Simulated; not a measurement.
# AlClH4OSi: single points with varied inputs

Aim: run AlClH4OSi under a spread of inputs, and see what each costs and gives.

Program: an electronic-structure code, Gaussian basis. Level of theory: the settings change from run to run. These are calculated values, not measurements.

## (1) The relaxed structure

The structure was relaxed beforehand with PBE0-D4 in a triple-zeta def2 set.

SMILES `O[SiH2][AlH][Cl]`, 8 atoms, charge 0, spin multiplicity 1.

Atoms are counted from 1 here; the program's logs count them from 0.

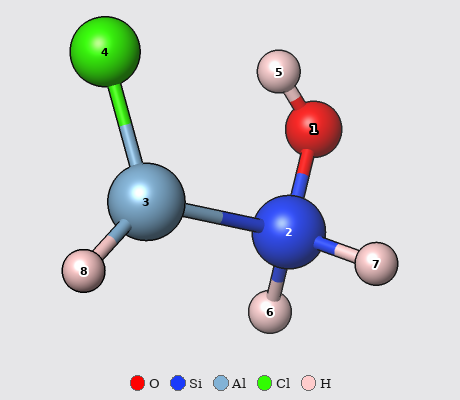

The structure; oxygen red, silicon blue, aluminium light blue, chlorine green, hydrogen pink; atoms are numbered from 1 in the order of the file.

## (2) MP2/aug-pcseg-2

Set apart from the defaults: atoms shaken by 0.08 Å, the search for lower states set to full.

Contents of in.yaml:

```yaml
crystal:
  periodic: [false, false, false]
  atoms:
    - {symbol: O, position_ang: [-1.623732, 0.221593, 0.972128]}
    - {symbol: Si, position_ang: [-0.694670, 0.493743, -0.144565]}
    - {symbol: Al, position_ang: [1.501991, -0.665167, -0.426056]}
    - {symbol: Cl, position_ang: [1.716071, -1.624311, 1.412081]}
    - {symbol: H, position_ang: [-1.055391, -0.467618, 1.519632]}
    - {symbol: H, position_ang: [-1.622074, 0.395037, -1.475610]}
    - {symbol: H, position_ang: [-0.525593, 2.188361, -0.401846]}
    - {symbol: H, position_ang: [2.525618, -0.756426, -1.220809]}
basis:
  gaussian: {orbitals: aug-pcseg-2}
hamiltonian: {xc: {name: HF}}
correlation: {method: mp2}
scf: {lower_state_search: full}
output: {forces: true}
```

On the command line:

```bash
> dft run in.yaml --threads 2 --pin off --events-out ev --progress --plain --max-ram 4352MiB
```

The program printed, shortened:

```text
Functional definition: HF
  name "HF"
  cite "Fock, Z. Phys. 61, 126 (1930) doi:10.1007/BF01340294"
  parent pbe
[...]
1807 factors; integrals over basis functions are off by at most 1.1e-3 eV
[...]
mean field -29051.22019751 eV, -1067.6126506341 hartree, gradient 1.6e-6 eV, S^2 0.000000; 0 other end points of the search recorded, 0 dependent functions left out
16 core orbitals not correlated: weight in the atoms' cores, before any rotation towards them, 1.000 or more for the frozen orbitals, at most 0.000 for the correlated occupied ones
reference -29051.22019751 eV, -1067.6126506341 hartree; 12, 12 occupied and 260, 260 virtual orbitals, 1807 factors
second order -16.91666397 eV of doubles, -0.00000000 eV of singles
[...]
Total energy: -29068.13686148 eV, -1068.2343265686 hartree
Atom 0 at    -1.623732     0.221593     0.972128 Å, force    -2.506698    -4.562587     8.955585 eV/Å
Atom 1 at    -0.694670     0.493743    -0.144565 Å, force     3.996135     5.230612   -10.816430 eV/Å
Atom 2 at     1.501991    -0.665167    -0.426056 Å, force    -5.823644     0.937480     4.324752 eV/Å
Atom 3 at     1.716071    -1.624311     1.412081 Å, force     0.134856    -0.495812     0.711586 eV/Å
Atom 4 at    -1.055391    -0.467618     1.519632 Å, force    -2.388366     1.883046    -0.686235 eV/Å
Atom 5 at    -1.622074     0.395037    -1.475610 Å, force     1.186300    -0.315150     1.204182 eV/Å
Atom 6 at    -0.525593     2.188361    -0.401846 Å, force     0.193502    -2.310027     0.750682 eV/Å
Atom 7 at     2.525618    -0.756426    -1.220809 Å, force     5.207915    -0.367562    -4.444122 eV/Å
Dipole moment:     0.377730    -0.294546    -0.091808 e Å
```

It took 26 s on 2 threads of Arm Neoverse V1, shared host; peak memory 1 GiB.

Largest force 12.662 eV/Å, dipole 2.34 D.

## (3) BLYP/aug-cc-pVTZ

Options: multiplicity 3.

Contents of in.yaml:

```yaml
crystal:
  periodic: [false, false, false]
  atoms:
    - {symbol: O, position_ang: [-1.565110, 0.177173, 1.015394]}
    - {symbol: Si, position_ang: [-0.741718, 0.631769, -0.346851]}
    - {symbol: Al, position_ang: [1.392282, -0.582645, -0.400625]}
    - {symbol: Cl, position_ang: [1.642910, -1.709520, 1.374352]}
    - {symbol: H, position_ang: [-1.080375, -0.355948, 1.648292]}
    - {symbol: H, position_ang: [-1.591868, 0.336768, -1.534245]}
    - {symbol: H, position_ang: [-0.521858, 2.108064, -0.346720]}
    - {symbol: H, position_ang: [2.557938, -0.662863, -1.465396]}
basis:
  gaussian: {orbitals: aug-cc-pVTZ}
magnetization: {spin_polarized: true, initial_magnetization: 2}
hamiltonian: {xc: {name: BLYP}}
```

Launched as before.

The program printed:

```text
Functional definition: BLYP
  name "BLYP"
  cite "Becke, Phys. Rev. A 38, 3098 (1988) doi:10.1103/PhysRevA.38.3098"
  cite "Lee, Yang & Parr, Phys. Rev. B 37, 785 (1988) doi:10.1103/PhysRevB.37.785"
  parameter beta = 0.0042
  parameter a = 0.04918
  parameter b = 0.132
  parameter c = 0.2533
  parameter d = 0.349
  exchange = b88_x(beta = beta)
  correlation = lyp_c(a = a, b = b, c = c, d = d)
1505 factors; their error is unknown
mean field evaluation 1: about -29101.1959 eV, gradient 4.8e1 eV
mean field evaluation 2: about -28987.8457 eV, gradient 1.3e2 eV
mean field evaluation 4: about -29105.4068 eV, gradient 2.3e1 eV
mean field evaluation 8: about -29110.0175 eV, gradient 5.0e-1 eV
mean field evaluation 16: about -29109.9890 eV, gradient 2.0e-3 eV
mean field evaluation 32: about -29106.7566 eV, gradient 1.0e1 eV
mean field -29109.98895699 eV, -1069.7723627102 hartree, gradient 6.3e-5 eV, S^2 2.002775; 4 other end points of the search recorded, 0 dependent functions left out
reference -29109.98943115 eV, -1069.7723801354 hartree; 29, 27 occupied and 259, 261 virtual orbitals, 1505 factors
Total energy: -29109.98943115 eV, -1069.7723801354 hartree
```

It took 23 s on 2 threads of Arm Neoverse V1, shared host; peak memory 0.78 GiB.

⟨S²⟩ 2.003.

## (4) r2SCAN0/def2-TZVPD

Options: coordinates scaled by 1.12, D4 dispersion, high accuracy.

Contents of in.yaml:

```yaml
crystal:
  periodic: [false, false, false]
  atoms:
    - {symbol: O, position_ang: [-1.752923, 0.198434, 1.137242]}
    - {symbol: Si, position_ang: [-0.830724, 0.707581, -0.388473]}
    - {symbol: Al, position_ang: [1.559356, -0.652562, -0.448700]}
    - {symbol: Cl, position_ang: [1.840059, -1.914662, 1.539275]}
    - {symbol: H, position_ang: [-1.210020, -0.398661, 1.846088]}
    - {symbol: H, position_ang: [-1.782893, 0.377181, -1.718355]}
    - {symbol: H, position_ang: [-0.584481, 2.361032, -0.388327]}
    - {symbol: H, position_ang: [2.864891, -0.742406, -1.641244]}
basis:
  gaussian: {orbitals: def2-TZVPD}
hamiltonian: {xc: {name: r2SCAN0}, dispersion: d4}
accuracy: high
```

The command is unchanged.

The program printed, shortened:

```text
Functional definition: r2SCAN0
  name "r2SCAN0"
  cite "Bursch, Neugebauer, Ehlert & Grimme, J. Chem. Phys. 156, 134105 (2022) doi:10.1063/5.0086040"
  cite "Furness, Kaplan, Ning, Perdew & Sun, J. Phys. Chem. Lett. 11, 8208 (2020) doi:10.1021/acs.jpclett.0c02405"
  cite "Furness, Kaplan, Ning, Perdew & Sun, J. Phys. Chem. Lett. 11, 9248 (2020) doi:10.1021/acs.jpclett.0c03077"
  parent r2scan
[...]
3417 factors; integrals over basis functions are off by at most 4.1e-9 eV
[...]
mean field -29107.79805369 eV, -1069.6918484991 hartree, gradient 8.7e-8 eV, S^2 0.000000; 0 other end points of the search recorded, 0 dependent functions left out
reference -29107.79805506 eV, -1069.6918485494 hartree; 28, 28 occupied and 180, 180 virtual orbitals, 3417 factors
Total energy: -29107.85304858 eV, -1069.6938695240 hartree
```

Run time: 31 s. Hardware: 2 threads of Arm Neoverse V1, shared host; peak memory 1.2 GiB.

## (5) B97M-V/STO-3G

Set apart from the defaults: charge +1, multiplicity 2, a point charge of 1.00 e beside it.

Contents of in.yaml:

```yaml
crystal:
  periodic: [false, false, false]
  atoms:
    - {symbol: O, position_ang: [-1.565110, 0.177173, 1.015394]}
    - {symbol: Si, position_ang: [-0.741718, 0.631769, -0.346851]}
    - {symbol: Al, position_ang: [1.392282, -0.582645, -0.400625]}
    - {symbol: Cl, position_ang: [1.642910, -1.709520, 1.374352]}
    - {symbol: H, position_ang: [-1.080375, -0.355948, 1.648292]}
    - {symbol: H, position_ang: [-1.591868, 0.336768, -1.534245]}
    - {symbol: H, position_ang: [-0.521858, 2.108064, -0.346720]}
    - {symbol: H, position_ang: [2.557938, -0.662863, -1.465396]}
basis:
  gaussian: {orbitals: STO-3G, point_charges: [{charge: 1.00, position_ang: [6.964, 0.677, 0.120]}]}
total_charge: 1
magnetization: {spin_polarized: true, initial_magnetization: 1}
hamiltonian: {xc: {name: B97M-V}}
output: {forces: true}
```

Launched as before.

The program printed, shortened:

```text
Functional definition: B97M-V
  name "B97M-V"
  cite "Mardirossian & Head-Gordon, J. Chem. Phys. 142, 074111 (2015) doi:10.1063/1.4907719"
  cite "Becke, J. Chem. Phys. 107, 8554 (1997) doi:10.1063/1.475007"
  cite "Vydrov & Van Voorhis, J. Chem. Phys. 133, 244103 (2010) doi:10.1063/1.3521275"
  # Of w^i u^j: cxij and so on, Table III.
[...]
  gx(w, u) = cx00 + cx01*u + cx02*u^2 + (cx10 + cx11*u)*w
  gss(w, u) = css00 + css02*u^2 + css10*w + (css32*w^3 + css42*w^4)*u^2
  gos(w, u) = cos00 + cos01*u + cos03*u^3 + cos10*w + cos32*w^3*u^2
[...]
      + integral(e_c_pw_mod_opposite_spin*gos(b97_w_opposite, b97_u_opposite)) + vv10(b, c)
409 factors; integrals over basis functions are off by at most 4.7e-5 eV
[...]
mean field -28764.23057062 eV, -1057.0659763746 hartree, gradient 1.6e-5 eV, S^2 0.752712; 5 other end points of the search recorded, 0 dependent functions left out
[...]
reference -28764.23060499 eV, -1057.0659776375 hartree; 28, 27 occupied and 8, 9 virtual orbitals, 409 factors
Total energy: -28764.23060499 eV, -1057.0659776375 hartree
Atom 0 at    -1.565110     0.177173     1.015394 Å, force    -2.831350     0.527260    -1.124912 eV/Å
Atom 1 at    -0.741718     0.631769    -0.346851 Å, force     1.042526     0.757360    -2.830977 eV/Å
Atom 2 at     1.392282    -0.582645    -0.400625 Å, force     0.636397    -0.440694    -0.344043 eV/Å
Atom 3 at     1.642910    -1.709520     1.374352 Å, force    -0.196594     0.581383    -0.662317 eV/Å
Atom 4 at    -1.080375    -0.355948     1.648292 Å, force     1.687517    -1.300487     2.811398 eV/Å
Atom 5 at    -1.591868     0.336768    -1.534245 Å, force     0.295326     0.174630     0.868906 eV/Å
Atom 6 at    -0.521858     2.108064    -0.346720 Å, force     0.307787    -0.619574     0.290165 eV/Å
Atom 7 at     2.557938    -0.662863    -1.465396 Å, force    -1.264274     0.296842     0.970634 eV/Å
Dipole moment:    -0.361482     0.608629    -0.541790 e Å
```

It took 12 s on 2 threads of Arm Neoverse V1, shared host; peak memory 0.4 GiB.

Largest force 3.527 eV/Å, ⟨S²⟩ 0.753.

## (6) BHLYP/cc-pVDZ

This run has atoms shaken by 0.03 Å, D3(BJ) dispersion.

Contents of in.yaml:

```yaml
crystal:
  periodic: [false, false, false]
  atoms:
    - {symbol: O, position_ang: [-1.575404, 0.087066, 1.029380]}
    - {symbol: Si, position_ang: [-0.747036, 0.628573, -0.346196]}
    - {symbol: Al, position_ang: [1.395340, -0.539630, -0.440120]}
    - {symbol: Cl, position_ang: [1.624387, -1.696756, 1.359778]}
    - {symbol: H, position_ang: [-1.068502, -0.365915, 1.676003]}
    - {symbol: H, position_ang: [-1.627577, 0.273036, -1.569103]}
    - {symbol: H, position_ang: [-0.543181, 2.138374, -0.373826]}
    - {symbol: H, position_ang: [2.545215, -0.674715, -1.496810]}
basis:
  gaussian: {orbitals: cc-pVDZ}
hamiltonian: {xc: {name: BHLYP}, dispersion: d3bj}
output: {forces: true}
```

Same command.

The program printed, shortened:

```text
Functional definition: BHLYP
  name "BHLYP"
  cite "Becke, J. Chem. Phys. 98, 1372 (1993) doi:10.1063/1.464304"
  cite "Becke, Phys. Rev. A 38, 3098 (1988) doi:10.1103/PhysRevA.38.3098"
  cite "Lee, Yang & Parr, Phys. Rev. B 37, 785 (1988) doi:10.1103/PhysRevB.37.785"
[...]
860 factors; integrals over basis functions are off by at most 1.1e-3 eV
[...]
mean field -29110.90210273 eV, -1069.8059201971 hartree, gradient 2.6e-5 eV, S^2 0.000000; 0 other end points of the search recorded, 0 dependent functions left out
[...]
reference -29110.90229044 eV, -1069.8059270955 hartree; 28, 28 occupied and 60, 60 virtual orbitals, 860 factors
Total energy: -29111.19041966 eV, -1069.8165156490 hartree
Atom 0 at    -1.575404     0.087066     1.029380 Å, force    -0.407353     0.787959    -1.056144 eV/Å
Atom 1 at    -0.747036     0.628573    -0.346196 Å, force    -0.610066     0.069208    -0.606628 eV/Å
Atom 2 at     1.395340    -0.539630    -0.440120 Å, force    -0.056640    -0.163663     0.154985 eV/Å
Atom 3 at     1.624387    -1.696756     1.359778 Å, force     0.027812     0.044820    -0.044235 eV/Å
Atom 4 at    -1.068502    -0.365915     1.676003 Å, force     0.639566    -0.491744     0.681198 eV/Å
Atom 5 at    -1.627577     0.273036    -1.569103 Å, force     0.545003     0.276221     0.780194 eV/Å
Atom 6 at    -0.543181     2.138374    -0.373826 Å, force    -0.190151    -0.563733     0.139080 eV/Å
Atom 7 at     2.545215    -0.674715    -1.496810 Å, force     0.051829     0.040932    -0.048449 eV/Å
Dipole moment:     0.228335     0.145506    -0.253002 e Å
```

Run time: 2.3 s. Hardware: 2 threads of Arm Neoverse V1, shared host; peak memory 0.4 GiB.

Largest force 1.379 eV/Å, dipole 1.78 D.

(Part 1 of 2 ends here.)
